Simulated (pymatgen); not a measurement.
# MnSi: powder lines when the lattice is scaled

MnSi, cubic, space group P2₁3 (No. 198), a = 4.548 Å. Kinematic patterns for Cr Kα radiation (2.2910 Å), computed for this cell and for copies with all axes scaled by −1.0 % and +2.0 %.

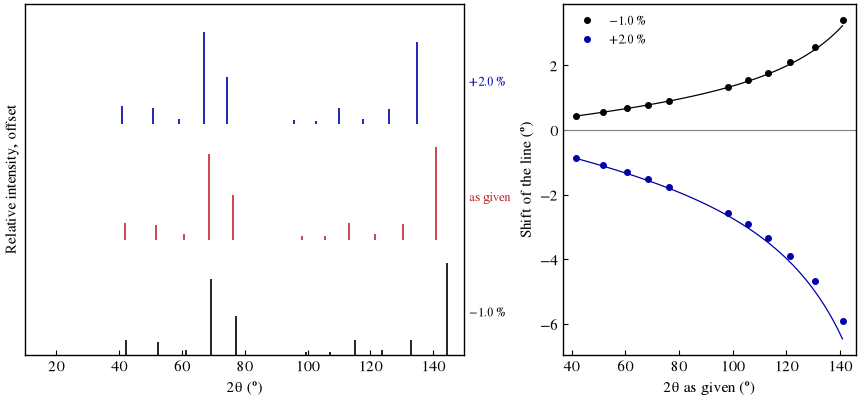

When every axis grows by 2.0 %, (110) at 41.73° moves by −0.86° and (312) at 140.92° by −5.91°. Differentiating Bragg's law gives Δ(2θ) = −2 tan θ · Δd/d (the curves on the right), so the same strain shifts lines at high angles most. That's why lattice constants are best taken from them.

Measured cost of the runs behind these results (pymatgen, X-ray powder pattern, MnSi): 3 runs, 1.4 to 1.5 s each, on 1 thread of Arm Neoverse V1, shared host.
